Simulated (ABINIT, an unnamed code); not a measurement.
**CuCl (Nantokite): G0W0 on several meshes in ABINIT**

How does the mesh move the gap of CuCl (Nantokite)?

Method: PBE and many-body steps on it, plane waves, in ABINIT 10.8.3.

The database entry behind the starting cell differs from later determinations by our own check (0.1 to 0.3 % short, probably kX units), so it need not match the best structure at ambient conditions.

In doubt: a PseudoDojo file used here is known to give poor structures and forces, which bears on pressures, cells, forces and phonons.

**1. The structure**

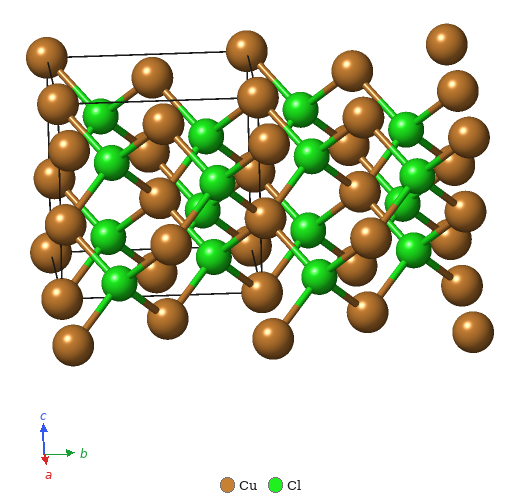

Start, viewed slightly off an axis; copper orange, chlorine green. 2×2×1 cells are drawn. This picture shows the conventional cell, with its axes. Bonds to atoms that aren't drawn are left out. Some periodic images of atoms are drawn too.

The cell and positions come from the Crystallography Open Database and are kept as given unless a step says otherwise.

**2. Empty states on the mesh, 6×6×6 mesh, 375 bands**

This step: ABINIT 10.8.3; DFT, PBE, plane waves, norm-conserving pseudopotentials.

The sums over transitions need many empty states on a uniform mesh; this step solves for them.

run.abi reads:

```
acell 3*1.0 Angstrom
rprim 
  -0.000000000000 2.702850000000 2.702850000000
  2.702850000000 -0.000000000000 2.702850000000
  2.702850000000 2.702850000000 -0.000000000000
ntypat 2
znucl 29 17
natom 2
typat 1 2
xred 
  0.000000000000 0.000000000000 0.000000000000
  0.250000000000 0.250000000000 0.250000000000
pp_dirpath "pseudos"
pseudos "Cu.upf, Cl.upf"
ecut 42
ngkpt 6 6 6
nshiftk 1
shiftk 0 0 0
kptopt 1
chksymbreak 0
irdden 1
istwfk *1
nband 375
prtvol 0
optdriver 6
gwr_task "HDIAGO"
paral_kgb 0
occopt 1
indata_prefix "in"
outdata_prefix "out"
tmpdata_prefix "tmp"
```

Run with:

```sh
$ OMP_NUM_THREADS=1 mpirun -n 8 abinit run.abi > log
```

What it wrote:

```text
.Version 10.8.3 of ABINIT. v10.8.2 released Aug 2026.

 Symmetries : space group F-4 3 m (#216); Bravais cF (face-center cubic)
[... echo of the input left out ...]
== DATASET  1 ==================================================================
-   mpi_nproc: 8, omp_nthreads: 1 (-1 if OMP is not activated)

--- !DatasetInfo
iteration_state: {dtset: 1, }
dimensions: {natom: 2, nkpt: 16, mband: 375, nsppol: 1, nspinor: 1, nspden: 1, mpw: 3490, }
cutoff_energies: {ecut:  42.0, pawecutdg:  -1.0, }
[...]
Direct band gap semiconductor
 Fundamental gap:     0.533 (eV)
   VBM:     4.477 (eV) at k: [ 0.0000E+00,  0.0000E+00,  0.0000E+00]
   CBM:     5.010 (eV) at k: [ 0.0000E+00,  0.0000E+00,  0.0000E+00]
 Direct gap:         0.533 (eV) at k: [ 0.0000E+00,  0.0000E+00,  0.0000E+00]

== END DATASET(S) ==============================================================
================================================================================

 -outvars: echo values of variables after computation  --------
           etotal      0.0000000000E+00
            nband         375
             nkpt          16
          spgroup         216
 [... the other variables as echoed above ...]

 Calculation completed.
```

It took 71 s on 8 MPI ranks of Arm Neoverse V1, shared host; peak memory 5.7 GiB; 9.5 min of CPU time.

This step gave:

```
gap                                                           : 0.5332 eV
k of the valence top                                          : 0, 0, 0
k of the conduction bottom                                    : 0, 0, 0
least direct gap                                              : 0.5332 eV
k points computed                                             : 16
lowest point of the top converged band, above the valence top : 237.5417 eV
```

On this mesh the gap is 0.533 eV.

The density comes from a self-consistent run that is not shown.

**3. Screening, 6×6×6 mesh, 157 bands, screening to 212.2 eV**

The RPA dielectric matrix is built and inverted for each q.

This step: RPA screening on PBE, plane waves, norm-conserving pseudopotentials.

run.abi, as its differences from that of step 2:

```diff
@@ -20,10 +20,11 @@
 chksymbreak 0
-irdden 1
 istwfk *1
-nband 375
-prtvol 0
-optdriver 6
-gwr_task "HDIAGO"
-paral_kgb 0
 occopt 1
+irdwfk 1
+optdriver 3
+nband 157
+ecuteps 7.8
+inclvkb 2
+awtr 1
+symchi 1
 indata_prefix "in"
```

What it wrote:

```text
.Version 10.8.3 of ABINIT. v10.8.2 released Aug 2026.

 Symmetries : space group F-4 3 m (#216); Bravais cF (face-center cubic)
[... echo of the input left out ...]
== DATASET  1 ==================================================================
-   mpi_nproc: 8, omp_nthreads: 1 (-1 if OMP is not activated)

--- !DatasetInfo
iteration_state: {dtset: 1, }
dimensions: {natom: 2, nkpt: 16, mband: 157, nsppol: 1, nspinor: 1, nspden: 1, mpw: 3490, }
cutoff_energies: {ecut:  42.0, pawecutdg:  -1.0, }
electrons: {nelect:   2.60000000E+01, charge:   0.00000000E+00, occopt:   1.00000000E+00, tsmear:   1.00000000E-02, }

 SCREENING: Calculation of the susceptibility and dielectric matrices

 Based on a program developped by R.W. Godby, V. Olevano, G. Onida, and L. Reining.
 Incorporated in ABINIT by V. Olevano, G.-M. Rignanese, and M. Torrent.
.Using double precision arithmetic ; gwpc =  8

[... cell and pseudopotentials left out ...]
--------------------------------------------------------------------------------

 ==== K-mesh for the wavefunctions ====
 Number of points in the irreducible wedge :    16
[... list of points left out ...]
 Together with 24 symmetry operations and time-reversal symmetry
 yields   216 points in the full Brillouin Zone.

 ==== Q-mesh for the screening function ====
 Number of points in the irreducible wedge :    16
[... list of points left out ...]
 Together with 24 symmetry operations and time-reversal symmetry
 yields   216 points in the full Brillouin Zone.

 setmesh: FFT mesh size selected  =    30x   30x   30
          total number of points  =        27000

 vcoul_init : cutoff-mode = AUXILIARY_FUNCTION
 q-points for optical limit:   1
     1)      0.000010    0.000020    0.000030

- screening: taking advantage of time-reversal symmetry
- Maximum band index for partially occupied states nbvw = 13
- Remaining bands to be divided among processors   nbcw = 144
- Number of bands treated by each node ~18

 Number of electrons calculated from density =   26.0000; Expected =   26.0000
 average of density, n =  0.097562
 r_s =    1.3475
 omega_plasma =   30.1298 [eV]

 calculating chi0 at frequencies [eV] :
  1    0.000000E+00    0.000000E+00
  2    0.000000E+00    3.012979E+01

--------------------------------------------------------------------------------
  q-point number  1        q = ( 0.000000, 0.000000, 0.000000) [r.l.u.]
--------------------------------------------------------------------------------
[... chi0 elements left out ...]
 For q-point:  0.000010 0.000020 0.000030
  dielectric constant =   7.7759
  dielectric constant without local fields =   8.1946

  Average fulfillment of the sum rule on Im[epsilon] for q-point    1 :     59.45  [%]
[... wings left out ...]
  q-point number  2        q = ( 0.166667, 0.000000, 0.000000) [r.l.u.]
--------------------------------------------------------------------------------
[... chi0 elements left out ...]
  Average fulfillment of the sum rule on Im[epsilon] for q-point    2 :     69.63  [%]

 [... 14 further q-points ...]
```

Wall time 3.3 min (8 MPI ranks); peak memory 2.8 GiB; 26 min of CPU time.

Numbers from this step:

| Quantity | Value |
| --- | --- |
| ε∞ with local fields, on this mesh, along the program's q direction | 7.776 |
| the same without local fields | 8.195 |
| plasma frequency | 30.13 eV |
| plane waves in the screening matrix | 283 |

Local fields lower ε∞ by 5 %.

**4. 6×6×6**

The self-energy is evaluated for the states that the input lists, and the levels follow from it, in one-shot runs by the linearised quasiparticle equation.

This step: G0W0 on PBE, plane waves, norm-conserving pseudopotentials.

run.abi, as its differences from that of step 3:

```diff
@@ -23,8 +23,15 @@
 irdwfk 1
-optdriver 3
+optdriver 4
 nband 157
+gwcalctyp 0
+ecutsigx 42
+symsigma 1
+nkptgw 1
+kptgw 
+  0.0000000000 0.0000000000 0.0000000000
+bdgw 
+  11 17
 ecuteps 7.8
-inclvkb 2
-awtr 1
-symchi 1
+irdscr 1
+ppmodel 1
 indata_prefix "in"
```

What it wrote:

```text
.Version 10.8.3 of ABINIT. v10.8.2 released Aug 2026.

 Symmetries : space group F-4 3 m (#216); Bravais cF (face-center cubic)
[... echo of the input left out ...]
== DATASET  1 ==================================================================
-   mpi_nproc: 8, omp_nthreads: 1 (-1 if OMP is not activated)

--- !DatasetInfo
iteration_state: {dtset: 1, }
dimensions: {natom: 2, nkpt: 16, mband: 157, nsppol: 1, nspinor: 1, nspden: 1, mpw: 3490, }
cutoff_energies: {ecut:  42.0, pawecutdg:  -1.0, }
electrons: {nelect:   2.60000000E+01, charge:   0.00000000E+00, occopt:   1.00000000E+00, tsmear:   1.00000000E-02, }

 SIGMA: Calculation of the GW corrections

 Based on a program developped by R.W. Godby, V. Olevano, G. Onida, and L. Reining.
 Incorporated in ABINIT by V. Olevano, G.-M. Rignanese, and M. Torrent.
.Using double precision arithmetic ; gwpc =  8

[... cell and pseudopotentials left out ...]
--------------------------------------------------------------------------------

 ==== K-mesh for the wavefunctions ====
 Number of points in the irreducible wedge :    16
[... list of points left out ...]
 Together with 24 symmetry operations and time-reversal symmetry
 yields   216 points in the full Brillouin Zone.

 ==== Q-mesh for screening function ====
 Number of points in the irreducible wedge :    16
[... list of points left out ...]
 Together with 24 symmetry operations and time-reversal symmetry
 yields   216 points in the full Brillouin Zone.

 vcoul_init : cutoff-mode = AUXILIARY_FUNCTION
 q-points for optical limit:   1
     1)      0.000010    0.000020    0.000030
 setmesh: FFT mesh size selected  =    45x   45x   45
          total number of points  =        91125

 Number of electrons calculated from density =   26.0000; Expected =   26.0000
 average of density, n =  0.097562
 r_s =    1.3475
 omega_plasma =   30.1298 [eV]

 === KS Band Gaps ===
  >>>> For spin  1
   Minimum direct gap =   0.5332 [eV], located at k-point      :   0.0000  0.0000  0.0000
   Fundamental gap    =   0.5332 [eV], Top of valence bands at :   0.0000  0.0000  0.0000
                                       Bottom of conduction at :   0.0000  0.0000  0.0000
 SIGMA fundamental parameters:
 PLASMON POLE MODEL  1
 number of plane-waves for SigmaX                 3479
 number of plane-waves for SigmaC and W            283
 number of plane-waves for wavefunctions          3479
 number of bands                                   157
 number of independent spin polarizations            1
 number of spinorial components                      1
 number of k-points in IBZ                          16
 number of q-points in IBZ                          16
 number of symmetry operations                      24
 number of k-points in BZ                          216
 number of q-points in BZ                          216
 number of frequencies for dSigma/dE                 9
 frequency step for dSigma/dE [eV]                0.25
 number of omega for Sigma on real axis              0
 max omega for Sigma on real axis  [eV]           0.00
 zcut for avoiding poles [eV]                     0.10

 EPSILON^-1 parameters (SCR file):
 dimension of the eps^-1 matrix on file            283
 dimension of the eps^-1 matrix used               283
 number of plane-waves for wavefunctions          3479
 number of bands                                   157
 number of q-points in IBZ                          16
 number of frequencies                               2
 number of real frequencies                          1
 number of imag frequencies                          1

 matrix elements of self-energy operator (all in [eV])

 Perturbative Calculation

--- !SelfEnergy_ee
iteration_state: {dtset: 1, }
kpoint     : [   0.000,    0.000,    0.000, ]
spin       : 1
KS_gap     :    0.533
QP_gap     :    1.192
Delta_QP_KS:    0.659
data: !SigmaeeData |
     Band     E0 <VxcDFT>   SigX SigC(E0)      Z dSigC/dE  Sig(E)    E-E0       E
       11   4.477 -28.889 -35.822   6.169   0.747  -0.339 -29.460  -0.570   3.907
       12   4.477 -28.889 -35.822   6.169   0.747  -0.339 -29.460  -0.570   3.907
       13   4.477 -28.889 -35.822   6.169   0.747  -0.339 -29.460  -0.570   3.907
       14   5.010 -10.304  -6.076  -4.120   0.821  -0.218 -10.215   0.089   5.099
       15  11.118 -11.252  -6.005  -4.614   0.816  -0.225 -10.735   0.517  11.635
       16  11.118 -11.252  -6.005  -4.614   0.816  -0.225 -10.735   0.517  11.635
       17  11.118 -11.252  -6.005  -4.614   0.816  -0.225 -10.735   0.517  11.635

== END DATASET(S) ==============================================================
================================================================================

 -outvars: echo values of variables after computation  --------
           etotal      0.0000000000E+00
            nband         157
             nkpt          16
          spgroup         216
 [... the other variables as echoed above ...]

 Calculation completed.
```

Run time: 12 s. Hardware: 8 MPI ranks; peak memory 2.3 GiB.

This step gave:

- G0W0 gap on the points computed: 1.192 eV
- starting gap on the mesh: 0.5332 eV
- k of the valence top: 0, 0, 0
- k of the conduction bottom: 0, 0, 0
- Z at the valence top: 0.747
- Z at the conduction bottom: 0.821
- least direct G0W0 gap on the computed points: 1.192 eV

The gap on the mesh goes from 0.53 eV to 1.19 eV, a correction of +0.66 eV.

**5. Empty states on the mesh, 4×4×4 mesh, 165 bands**

This step: DFT, PBE, plane waves, norm-conserving pseudopotentials.

run.abi, as its differences from that of step 4:

```diff
@@ -15,3 +15,3 @@
 ecut 42
-ngkpt 6 6 6
+ngkpt 4 4 4
 nshiftk 1
@@ -20,18 +20,10 @@
 chksymbreak 0
+irdden 1
 istwfk *1
+nband 165
+prtvol 0
+optdriver 6
+gwr_task "HDIAGO"
+paral_kgb 0
 occopt 1
-irdwfk 1
-optdriver 4
-nband 157
-gwcalctyp 0
-ecutsigx 42
-symsigma 1
-nkptgw 1
-kptgw 
-  0.0000000000 0.0000000000 0.0000000000
-bdgw 
-  11 17
-ecuteps 7.8
-irdscr 1
-ppmodel 1
 indata_prefix "in"
```

What it wrote:

```text
[banner, memory and clock lines left out]
.Version 10.8.3 of ABINIT. v10.8.2 released Aug 2026.

 Symmetries : space group F-4 3 m (#216); Bravais cF (face-center cubic)
[... echo of the input left out ...]
== DATASET  1 ==================================================================
-   mpi_nproc: 8, omp_nthreads: 1 (-1 if OMP is not activated)

--- !DatasetInfo
iteration_state: {dtset: 1, }
dimensions: {natom: 2, nkpt: 8, mband: 165, nsppol: 1, nspinor: 1, nspden: 1, mpw: 3490, }
cutoff_energies: {ecut:  42.0, pawecutdg:  -1.0, }
[...]
Integrated=    2.6000E+01

 === KS gaps after direct diagonalization ===
 Direct band gap semiconductor
 Fundamental gap:     0.533 (eV)
   VBM:     4.477 (eV) at k: [ 0.0000E+00,  0.0000E+00,  0.0000E+00]
   CBM:     5.010 (eV) at k: [ 0.0000E+00,  0.0000E+00,  0.0000E+00]
 Direct gap:         0.533 (eV) at k: [ 0.0000E+00,  0.0000E+00,  0.0000E+00]

== END DATASET(S) ==============================================================

 -outvars: echo values of variables after computation  --------
           etotal      0.0000000000E+00
            nband         165
             nkpt           8
          spgroup         216
 [... the other variables as echoed above ...]

 Calculation completed.
```

It took 36 s on 8 MPI ranks; peak memory 5.6 GiB; 4.8 min of CPU time.

Numbers from this step:

- gap: 0.5332 eV
- k of the valence top: 0, 0, 0
- k of the conduction bottom: 0, 0, 0
- least direct gap: 0.5332 eV
- k points computed: 8
- lowest point of the top converged band, above the valence top: 124.9401 eV

On this mesh the gap is 0.533 eV.

(Continued in part 2 of 2.)

[Paths, hosts, dates, memory and timing lines, banners, echoed tables and standing remarks are left out of the program output.]

[Logs are printed without paths, hosts, clocks, repeated set-up lines and the standing remarks that a program may print on its own settings, such as how far it seeks lower states.]

[Runs of the session that timed out or met a known fault of the program may be left out.]

[Hosts, paths, dates, database ids (printed as entryN), source tags and the programs' standing remarks are cut or masked in the printed files.]

[G0W0 gaps are taken among the corrected bands and points alone; a level outside them can change the order at an edge.]

[Where the unnamed code stands beside ABINIT at settings called matched, ABINIT's density can come from a denser mesh and the files from another edition; pairs whose starting gaps differed by over 0.03 eV were left out, so agreement reads better than it is.]
